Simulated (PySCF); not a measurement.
# SO2 (sulfur dioxide): levels of theory compared

Wanted: a comparison of 4 runs (BCCD(T)/STO-3G, CCSDT(Q)/STO-3G, CCSDTQ/STO-3G, QCISD(T)/STO-3G) of SO2 (sulfur dioxide). The job is set up through a Python script.

The results are computed with PySCF 2.14.0.

14 further runs of the same task are left out: 7 that didn't finish, 7 set aside as unsound or not needed.

**Experimental background.**

In its ground state SO$_2$ is a bent molecule with two equivalent, short S–O bonds of multiple-bond character, whose motions are a symmetric stretch $\nu_1$, a bend $\nu_2$ and an antisymmetric stretch $\nu_3$.

For the ground state, FTIR absorption of 1000 µL/L SO$_2$ in SF$_6$ at about atmospheric pressure has its characteristic peak at $1360$ cm$^{-1}$ [2]. The source calls this the symmetrical stretch [2], but the position is that of $\nu_3$; $\nu_1$ lies well below it. The monomer in its stable site in solid argon at 10 K has $\nu_3$ at $1355.0$ cm$^{-1}$ [3], and the small difference may come from the matrix.

Most of the values here are for the excited $\tilde{C}\,^1B_2$ state. Its 0–0 origin, from rotationally resolved UV spectra of earlier work, is $42573.450 \pm 0.004$ cm$^{-1}$ (uncertainties for this state are $2\sigma$) [1]. This origin includes the change in zero-point energy, which puts it roughly 700 cm$^{-1}$ below the difference between the potential minima. The same earlier work gives $\nu_2 = 377.483 \pm 0.004$ cm$^{-1}$, and a Coriolis-deperturbed fit based on earlier data gives $\nu_1 = 960.047 \pm 0.019$ cm$^{-1}$ [1].

IR-UV double resonance fluorescence in a supersonic jet places the $\nu_3$ fundamental at $212.576 \pm 0.006$ cm$^{-1}$ and the deperturbed levels $(0,0,3)$ and $(0,0,5)$ at $890.943 \pm 0.011$ and $1595.795 \pm 0.013$ cm$^{-1}$ [1]. The step from one to three quanta is thus 678 cm$^{-1}$, more than three times the fundamental, so no harmonic ladder describes this mode. Combination levels include $(0,1,1)$ at $582.196 \pm 0.010$ cm$^{-1}$, also deperturbed, and $(1,0,1)$ at $1261.311 \pm 0.007$ cm$^{-1}$ [1].

The effective rotational constants of the $\tilde{C}$ zero-point level, again from earlier work, are $A = 1.15050 \pm 0.00009$, $B = 0.34751 \pm 0.00005$ and $C = 0.26537 \pm 0.00004$ cm$^{-1}$ [1]. With one quantum of $\nu_3$ they become $1.1474 \pm 0.0016$, $0.3444 \pm 0.0005$ and $0.2614 \pm 0.0004$ cm$^{-1}$ [1].

In the absorption band between 190 and 220 nm, trace SO$_2$ in SF$_6$ has a peak at $205.79$ nm, located from the common zero of first-derivative spectra taken with an excimer lamp [4]. It is a single vibronic feature and not a vertical excitation energy.

Double ionisation of an effusive jet by $40.81$ eV photons, followed by electron and ion coincidences, yields O$_2^+$ + S$^+$ with an onset at about $35.3$ eV and peak intensity at about $36.2$ eV [5]. The channel arises from dication states in the region of $^3B_1$, $^1B_1$ and $^1B_2$, and its onset is well above the thermodynamic threshold for ground-state products [5].

Sources

[1] "Observation of b$_2$ symmetry vibrational levels of the SO$_2$ $\tilde{\mbox{C}}$ $^1$B$_2$ state: Vibrational level staggering, Coriolis interactions, and rotation-vibration constants" (2016, arXiv:1604.06817)
[2] "Electrochemical and Infrared Absorption Spectroscopy Detection of SF6 Decomposition Products" (2017, doi:10.3390/s17112627)
[3] "Structure and IR Spectroscopic Properties of HNCO Complexes with SO2 Isolated in Solid Argon" (2021, doi:10.3390/molecules26216441)
[4] "Application of Excimer Lamp in Quantitative Detection of SF6 Decomposition Component SO2" (2021, doi:10.3390/s21248165)
[5] "Abiotic molecular oxygen production -- ionic pathway from sulphur dioxide" (2021, arXiv:2108.12672)

This is context; the session makes no direct comparison.

## (1) The molecule

The species is SO2 (3 atoms), meant as a singlet with charge 0. As SMILES, `O=S=O`. Geometry: relaxed at PBE0-D4/def2-TZVP.

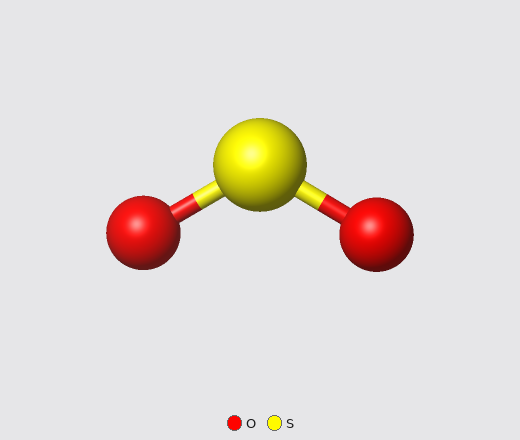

The structure, seen from a chosen angle (oxygen red, sulfur yellow).

## (2) The energy at BCCD(T)/STO-3G (run 1)

input.py reads:

```python
# O=S=O
from pyscf import gto, cc
from pyscf.cc.bccd import bccd_kernel_

molecule = gto.Mole()
molecule.atom = '''
O     -0.974420     0.645900    -0.459510
S      0.269520     0.357380     0.186790
O      0.704900    -1.003280     0.272720
'''
molecule.verbose = 3
molecule.max_memory = 1860
molecule.basis = 'sto-3g'
molecule.build()

hf = molecule.RHF()
hf.conv_tol = 1e-10
hf.kernel()
if not hf.converged:
    hf = hf.newton().run(hf.mo_coeff, hf.mo_occ)

mycc = cc.CCSD(hf, frozen=7).run()
mycc = bccd_kernel_(mycc, diis=True)
e_t = mycc.ccsd_t()
e_tot = mycc.e_tot + e_t
print('Final energy', e_tot)
```

Launch:

```
$ OMP_NUM_THREADS=1 python input.py
```

The log of the run:

```text
converged SCF energy = -540.602692506144
E(CCSD) = -540.7922187446428  E_corr = -0.1895262384991423
BCCD loop starts.

[... 24 lines left out ...]
CCSD converged
[... 24 lines left out ...]
CCSD converged
[... 24 lines left out ...]
CCSD converged
[... 3 lines left out ...]
******** <class 'pyscf.cc.ccsd.CCSD'> ********
CC2 = 0
CCSD nocc = 9, nmo = 12
frozen orbitals 7
max_cycle = 50
direct = 0
conv_tol = 1e-07
conv_tol_normt = 1e-05
diis_space = 6
diis_start_cycle = 0
diis_start_energy_diff = 1e+09
Init E_corr(CCSD) = -0.204482153604158
cycle = 1  E_corr(CCSD) = -0.204484132132191  dE = -1.97852803e-06  norm(t1,t2) = 2.48623e-05
cycle = 2  E_corr(CCSD) = -0.204483402668833  dE = 7.29463358e-07  norm(t1,t2) = 6.02072e-06
cycle = 3  E_corr(CCSD) = -0.204483676446021  dE = -2.73777187e-07  norm(t1,t2) = 2.89516e-06
cycle = 4  E_corr(CCSD) = -0.204483527417886  dE = 1.49028135e-07  norm(t1,t2) = 1.40679e-06
cycle = 5  E_corr(CCSD) = -0.204483532626294  dE = -5.20840801e-09  norm(t1,t2) = 4.67277e-07
CCSD converged
E(CCSD) = -540.7889242028351  E_corr = -0.2044835326262937
BCC iter:    3  E:    -540.788924202835  dE:   -7.672e-07  |t1|:    7.081e-07
CCSD(T) correction = -0.0223507321909044
Final energy -540.8112749350261
```

Run time: 0.72 s. Hardware: 1 thread of AMD EPYC 9R45 (Zen 5), shared host; peak memory 0.12 GiB.

## (3) The energy at CCSDT(Q)/STO-3G (run 2)

run.py reads:

```python
# O=S=O
from pyscf import gto, scf, cc

mol = gto.Mole()
mol.atom = '''
O       -0.974420       0.645900      -0.459510
S        0.269520       0.357380       0.186790
O        0.704900      -1.003280       0.272720
'''
mol.charge = 0
mol.basis = 'sto-3g'
mol.max_memory = 1860
mol.verbose = 3
mol.build()

myscf = scf.RHF(mol)
myscf.conv_tol = 1e-10
myscf.kernel()
if not myscf.converged:
    myscf = myscf.newton().run(myscf.mo_coeff, myscf.mo_occ)

mycc = cc.CCSDT(myscf, frozen=7)
mycc.kernel()
e_bracket, e_q = mycc.ccsdt_q()
e_tot = mycc.e_tot + e_q
print('Final energy', e_tot)
```

Launch:

```
$ OMP_NUM_THREADS=1 python run.py
```

The log of the run:

```text
converged SCF energy = -540.602692506144
_make_eris_incore_RCCSDT

WARN: A large `blksize` is being used, which may cause large memory consumption
      for storing contraction intermediates. If memory is sufficient, consider using
      `pyscf.cc.rccsdt_highm.RCCSDT` instead.

RCCSDT converged
E(RCCSDT) = -540.8119395644525   E_corr = -0.209247058308803
E_corr(same-spin) = -0.040185025233901
E_corr(oppo-spin) = -0.169062033074902
_make_eris_incore_RCCSDT
Final energy -540.8129353515188
```

Wall time 1.6 s (1 thread of AMD EPYC 9R45 (Zen 5), shared host); peak memory 0.1 GiB.

Run 3 isn't shown in full; the table further down has it.

## (4) The energy at QCISD(T)/STO-3G (run 4)

run.py reads:

```python
from pyscf import gto, scf, cc

system = gto.M(
    atom='O -0.974420 0.645900 -0.459510; S 0.269520 0.357380 0.186790; O 0.704900 -1.003280 0.272720',
    max_memory=1860,
    verbose=3,
    basis='sto-3g',
)

hf = scf.RHF(system)
hf.conv_tol = 1e-10
hf.kernel()
if not hf.converged:
    hf = hf.newton().run(hf.mo_coeff, hf.mo_occ)

mycc = cc.QCISD(hf, frozen=7)
mycc.kernel()
e_t = mycc.qcisd_t()
e_final = mycc.e_tot + e_t
print(f'total energy: {e_final:.8f} hartree')
```

Launch:

```
$ OMP_NUM_THREADS=1 python run.py
```

The log of the run:

```text
converged SCF energy = -540.602692506144
E(QCISD) = -540.7978625003411  E_corr = -0.1951699941974716
QCISD(T) correction = -0.0160303642269001
total energy: -540.81389286 hartree
```

Run time: 0.48 s. Hardware: 1 thread of AMD EPYC 9R45 (Zen 5), shared host; peak memory 0.1 GiB.

## (5) All runs side by side

| run | level | energy (Eh) | correlation energy (mEh) | wall time |
| --- | --- | --- | --- | --- |
| 1 | BCCD(T)/STO-3G | -540.811275 | -208.6 | 0.72 s |
| 2 | CCSDT(Q)/STO-3G | -540.812935 | -210.2 | 1.6 s |
| 3 | CCSDTQ/STO-3G | -540.812433 | -209.7 | 5.7 s |
| 4 | QCISD(T)/STO-3G | -540.813893 | -211.2 | 0.48 s |

## (6) Summary of results

| quantity | value |
| --- | --- |
| run 4: total energy | -540.81389 Eh |
| run 4: dipole moment (Hartree–Fock density) | 1.76 D |
| run 4: HOMO energy (Hartree–Fock orbitals) | -7.68 eV |
| run 4: LUMO energy (Hartree–Fock orbitals) | 4.68 eV |
| run 4: HOMO–LUMO gap (Hartree–Fock orbitals) | 12.36 eV |
| run 4: correlation energy (7 core orbitals frozen) | -211.2 mEh |
| run 4: (T) correction | -16.03 mEh |
| run 4: T1 diagnostic | 0.033 |

What this shows: In run 4 the T1 diagnostic is large, so a single reference may not serve. In runs 1, 2, 3, 4 the basis is minimal, so the values are rough. All runs together took 8.5 s, the longest 5.7 s.
